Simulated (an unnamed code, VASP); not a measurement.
**MgGa35N36: VASP beside the unnamed code**

Wanted: the spread between two codes on one cell, functional and k mesh. The structure shown is the end of the VASP relaxation below.

Calculated with the unnamed code; plane waves, with VASP 6.6.1 beside it; single point at PBEsol.

## (1) The starting structure

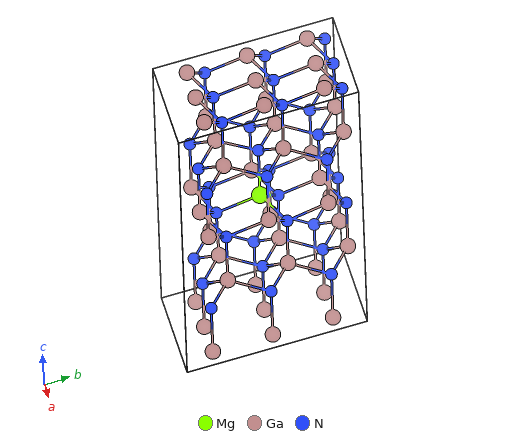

The starting structure, seen slightly off an axis (magnesium green, gallium pink, nitrogen blue). Some periodic images of atoms are drawn too.

The cell holds 72 atoms: 1 Mg, 35 Ga and 36 N. Its edges and angles: a = 9.652 Å, b = 9.652 Å, c = 10.473 Å, α = 90.0°, β = 90.0°, γ = 120.0°. It derives from GaN. Nearest the centre at fractional (0.222, 0.111, 0.250): Mg1 at 0.00 Å, N59 at 2.03 Å, N61 at 2.04 Å, N55 at 2.04 Å, N37 at 2.04 Å, Ga26 at 3.20 Å, Ga20 at 3.21 Å, Ga24 at 3.21 Å.

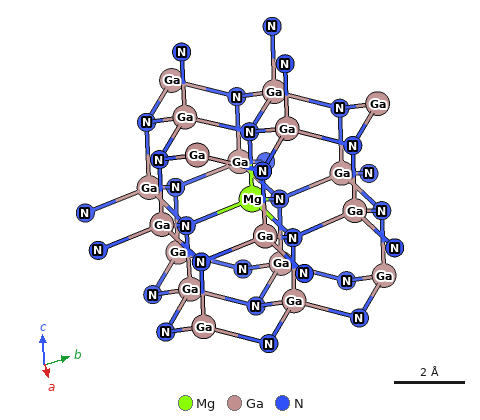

The atoms within 5 Å of the centre.

Coordinates:

```xyz
72
Lattice="9.6519 0.0000 0.0000 -4.8260 8.3588 0.0000 0.0000 0.0000 10.4726" Properties=species:S:1:pos:R:3 pbc="T T T"
Mg    1.6080    0.9299    2.6122
Ga    1.6064    0.9298    7.8497
Ga   -0.0027    3.7059    2.6120
Ga   -0.0015    3.7187    7.8492
Ga   -1.6209    6.5048    2.6103
Ga   -1.6070    6.5007    7.8491
Ga    4.8182    0.9381    2.6116
Ga    4.8265    0.9271    7.8496
Ga    3.2233    3.7050    2.6126
Ga    3.2187    3.7176    7.8495
Ga    1.6085    6.5010    2.6129
Ga    1.6084    6.5011    7.8487
Ga    8.0495    0.9402    2.6132
Ga    8.0390    0.9274    7.8509
Ga    6.4367    3.7158    2.6114
Ga    6.4344    3.7158    7.8511
Ga    4.8376    6.5046    2.6104
Ga    4.8223    6.4994    7.8507
Ga    0.0101    1.8527    5.2415
Ga   -0.0107    1.8614    0.0084
Ga   -1.6086    4.6471    5.2258
Ga   -1.6080    4.6434    0.0024
Ga   -3.2177    7.4467    5.2424
Ga   -3.2212    7.4191    0.0064
Ga    3.2040    1.8527    5.2410
Ga    3.2226    1.8607    0.0088
Ga    1.6095    4.6421    5.2258
Ga    1.6082    4.6404   10.4704
Ga   -0.0017    7.4316    5.2231
Ga   -0.0045    7.4281   10.4720
Ga    6.4314    1.8580    5.2298
Ga    6.4302    1.8539    0.0041
Ga    4.8270    4.6470    5.2257
Ga    4.8233    4.6425    0.0050
Ga    3.2196    7.4337    5.2248
Ga    3.2138    7.4293    0.0004
N     1.6069    0.9310    4.6553
N     1.6053    0.9283    9.8265
N    -0.0014    3.7165    4.5897
N    -0.0007    3.7205    9.8171
N    -1.6115    6.5038    4.5886
N    -1.6059    6.4973    9.8173
N     4.8239    0.9313    4.5896
N     4.8279    0.9231    9.8180
N     3.2199    3.7163    4.5898
N     3.2170    3.7200    9.8176
N     1.6100    6.5015    4.5856
N     1.6057    6.4995    9.8229
N     8.0411    0.9331    4.5906
N     8.0349    0.9243    9.8192
N     6.4353    3.7154    4.5846
N     6.4333    3.7136    9.8258
N     4.8276    6.5036    4.5882
N     4.8166    6.4964    9.8190
N    -0.0572    1.8911    1.9465
N    -0.0089    1.8622    7.2203
N    -1.6062    4.6463    1.9717
N    -1.6111    4.6442    7.2010
N    -3.2178    7.3671    1.9436
N    -3.2186    7.4234    7.2211
N     3.2731    1.8907    1.9453
N     3.2224    1.8614    7.2198
N     1.6102    4.6444    1.9712
N     1.6089    4.6451    7.2008
N     0.0013    7.4298    1.9722
N     0.0013    7.4292    7.1991
N     6.4332    1.8572    1.9727
N     6.4328    1.8598    7.2038
N     4.8260    4.6453    1.9737
N     4.8282    4.6432    7.2013
N     3.2160    7.4314    1.9731
N     3.2157    7.4297    7.2005
```

## (2) VASP: relaxation, PBEsol

This run makes the geometry at which the two programs are then compared.

Lines of VASP's logs that name or quote its potential files are left out.

File INCAR:

```
SYSTEM = MgGa35N36
PREC = Normal
ENCUT = 400
EDIFF = 1E-05
NELM = 120
ISMEAR = 0
SIGMA = 0.05
LREAL = Auto
ALGO = Fast
GGA = PS
ISPIN = 2
MAGMOM = 0.6 0 0 0 0 0 0 0 0 0 0 0 0 0 0 0 0 0 0 0 0 0 0 0 0 0 0 0 0 0 0 0 0 0 0 0 0.6 0 0 0 0 0 0 0 0 0 0 0 0 0 0 0 0 0 0.6 0 0 0 0 0 0.6 0 0 0 0 0 0 0 0 0 0 0
LORBIT = 11
LWAVE = True
LCHARG = .TRUE.
NCORE = 8
IBRION = 2
NSW = 50
ISIF = 2
EDIFFG = -0.03
POTIM = 0.4
MAXMIX = 40
ISYM = 0
```

File POSCAR:

```
MgGa35N36
1.0
    9.6519319482      0.0000000000      0.0000000000
   -4.8259659741      8.3588182626      0.0000000000
    0.0000000000      0.0000000000     10.4725957030
Mg Ga N
1 35 36
Direct
    0.2223759500      0.1106369800      0.2514216500
    0.2222222200      0.1111111100      0.7495870800
    0.2279748500      0.4478435400      0.2475711500
    0.2222222200      0.4444444400      0.7495870800
    0.2146029700      0.7769925300      0.2460180200
    0.2222222200      0.7777777800      0.7495870800
    0.5587057800      0.1148527200      0.2492188800
    0.5555555600      0.1111111100      0.7495870800
    0.5585324200      0.4447818600      0.2474572400
    0.5555555600      0.4444444400      0.7495870800
    0.5555555600      0.7777777800      0.2495870800
    0.5555555600      0.7777777800      0.7495870800
    0.8866240700      0.1106459200      0.2518328700
    0.8888888900      0.1111111100      0.7495870800
    0.8888888900      0.4444444400      0.2495870800
    0.8888888900      0.4444444400      0.7495870800
    0.8968486700      0.7824977200      0.2506108400
    0.8888888900      0.7777777800      0.7495870800
    0.1078157000      0.2236403200      0.5008184800
    0.1111496300      0.2179723900      0.9976915500
    0.1111111100      0.5555555600      0.4995870800
    0.1111111100      0.5555555600      0.9995870800
    0.1184022400      0.8936277000      0.5014013900
    0.1043555600      0.8890756200      0.0015455800
    0.4464561000      0.2200045400      0.5048064500
    0.4391531800      0.2198479800      0.0022656400
    0.4444444400      0.5555555600      0.4995870800
    0.4444444400      0.5555555600      0.9995870800
    0.4444444400      0.8888888900      0.4995870800
    0.4444444400      0.8888888900      0.9995870800
    0.7777777800      0.2222222200      0.4995870800
    0.7777777800      0.2222222200      0.9995870800
    0.7777777800      0.5555555600      0.4995870800
    0.7777777800      0.5555555600      0.9995870800
    0.7777777800      0.8888888900      0.4995870800
    0.7777777800      0.8888888900      0.9995870800
    0.2159217100      0.1124978000      0.4362467400
    0.2224260400      0.1108394200      0.9384919000
    0.2222222200      0.4444444400      0.4379129200
    0.2222222200      0.4444444400      0.9379129200
    0.2222222200      0.7777777800      0.4379129200
    0.2222222200      0.7777777800      0.9379129200
    0.5555555600      0.1111111100      0.4379129200
    0.5555555600      0.1111111100      0.9379129200
    0.5555555600      0.4444444400      0.4379129200
    0.5555555600      0.4444444400      0.9379129200
    0.5555555600      0.7777777800      0.4379129200
    0.5555555600      0.7777777800      0.9379129200
    0.8888888900      0.1111111100      0.4379129200
    0.8888888900      0.1111111100      0.9379129200
    0.8888888900      0.4444444400      0.4379129200
    0.8888888900      0.4444444400      0.9379129200
    0.8888888900      0.7777777800      0.4379129200
    0.8888888900      0.7777777800      0.9379129200
    0.1090399600      0.2213746600      0.1931164300
    0.1111111100      0.2222222200      0.6879129200
    0.1111111100      0.5555555600      0.1879129200
    0.1111111100      0.5555555600      0.6879129200
    0.1127439000      0.8883426600      0.1836907900
    0.1111111100      0.8888888900      0.6879129200
    0.4419373300      0.2184793700      0.1896692800
    0.4444444400      0.2222222200      0.6879129200
    0.4444444400      0.5555555600      0.1879129200
    0.4444444400      0.5555555600      0.6879129200
    0.4444444400      0.8888888900      0.1879129200
    0.4444444400      0.8888888900      0.6879129200
    0.7777777800      0.2222222200      0.1879129200
    0.7777777800      0.2222222200      0.6879129200
    0.7777777800      0.5555555600      0.1879129200
    0.7777777800      0.5555555600      0.6879129200
    0.7777777800      0.8888888900      0.1879129200
    0.7777777800      0.8888888900      0.6879129200
```

File KPOINTS:

```
Automatic mesh
0
Gamma
2 2 1
0 0 0
```

PAW data sets: Mg, Ga and N (PBE family, release 64).

Run with:

```
mpirun -np 8 vasp_std
```

Numbers of over 12 decimals in the logs are rounded to 6 here.

Output:

```text
[banner, memory and clock lines left out]
running    8 mpi-ranks, on    1 nodes
[...]
|                                                                             |
|           W    W    AA    RRRRR   N    N  II  N    N   GGGG   !!!           |
|           W    W   A  A   R    R  NN   N  II  NN   N  G    G  !!!           |
|           W    W  A    A  R    R  N N  N  II  N N  N  G       !!!           |
|           W WW W  AAAAAA  RRRRR   N  N N  II  N  N N  G  GGG   !            |
|           WW  WW  A    A  R   R   N   NN  II  N   NN  G    G                |
|           W    W  A    A  R    R  N    N  II  N    N   GGGG   !!!           |
|                                                                             |
|     For optimal performance we recommend to set                             |
|       NCORE = 2 up to number-of-cores-per-socket                            |
|     NCORE specifies how many cores store one orbital (NPAR=cpu/NCORE).      |
|     This setting can greatly improve the performance of VASP for DFT.       |
[...]
1 F= -.46698242E+03 E0= -.46697462E+03  d E =-.466982E+03  mag=     0.0007
[... from here on, the cycles between the ionic steps are left out ...]
   3 F= -.46760104E+03 E0= -.46759227E+03  d E =-.618614E+00  mag=    -0.0001
   4 F= -.46766032E+03 E0= -.46765167E+03  d E =-.592771E-01  mag=     0.0002
   5 F= -.46766222E+03 E0= -.46765361E+03  d E =-.611818E-01  mag=     0.0000
   6 F= -.46767621E+03 E0= -.46766773E+03  d E =-.139932E-01  mag=     0.0000
   7 F= -.46767731E+03 E0= -.46766888E+03  d E =-.150871E-01  mag=     0.0001
   8 F= -.46768140E+03 E0= -.46767310E+03  d E =-.409382E-02  mag=     0.0000
   9 F= -.46768152E+03 E0= -.46767324E+03  d E =-.420800E-02  mag=     0.0000
  10 F= -.46768352E+03 E0= -.46767523E+03  d E =-.200764E-02  mag=    -0.0001
  11 F= -.46768356E+03 E0= -.46767527E+03  d E =-.204220E-02  mag=    -0.0002
  12 F= -.46768434E+03 E0= -.46767603E+03  d E =-.786295E-03  mag=    -0.0002
  13 F= -.46768435E+03 E0= -.46767604E+03  d E =-.792289E-03  mag=    -0.0001
  14 F= -.46768480E+03 E0= -.46767647E+03  d E =-.445659E-03  mag=     0.0002
 trial-energy change:   -0.000446  1 .order   -0.000447   -0.000824   -0.000069
 step:   1.3144(harm=  1.3144)  dis= 0.00181  next Energy=  -467.684800 (dE=-0.450E-03)
 reached required accuracy - stopping structural energy minimisation
 writing wavefunctions
```

Parts of OUTCAR (step 2):

```text
  FREE ENERGIE OF THE ION-ELECTRON SYSTEM (eV)
  ---------------------------------------------------
  free  energy   TOTEN  =      -467.6847956595 eV

  energy  without entropy=     -467.6681367005  energy(sigma->0) =     -467.67646618

 reached required accuracy - stopping structural energy minimisation

 magnetization (x)
# of ion       s       p       d       tot
------------------------------------------
    1        0.000   0.000   0.000   0.000
    2       -0.000  -0.000  -0.000  -0.000
    3        0.000   0.000  -0.000   0.000
    4       -0.000  -0.000  -0.000  -0.000
    5        0.000  -0.000  -0.000   0.000
    6        0.000  -0.000  -0.000  -0.000
    7        0.000   0.000   0.000   0.000
    8        0.000  -0.000  -0.000  -0.000
    9        0.000   0.000   0.000   0.000
   10        0.000   0.000  -0.000   0.000
   11        0.000   0.000  -0.000   0.000
   12       -0.000  -0.000  -0.000  -0.000
   13        0.000   0.000  -0.000   0.000
[...]
--------------------------------------------------
tot          0.000  -0.000  -0.000   0.000
```

[end of part 1 of 2]

[Lines on the potential files, build, host, timing and source positions are cut from VASP's logs without a mark.]

[Logs are printed without paths, hosts, clocks, repeated set-up lines and the standing remarks that a program may print on its own settings, such as how far it seeks lower states.]

[Hosts, paths, dates, database ids (printed as entryN), source tags and the programs' standing remarks are cut or masked in the printed files.]
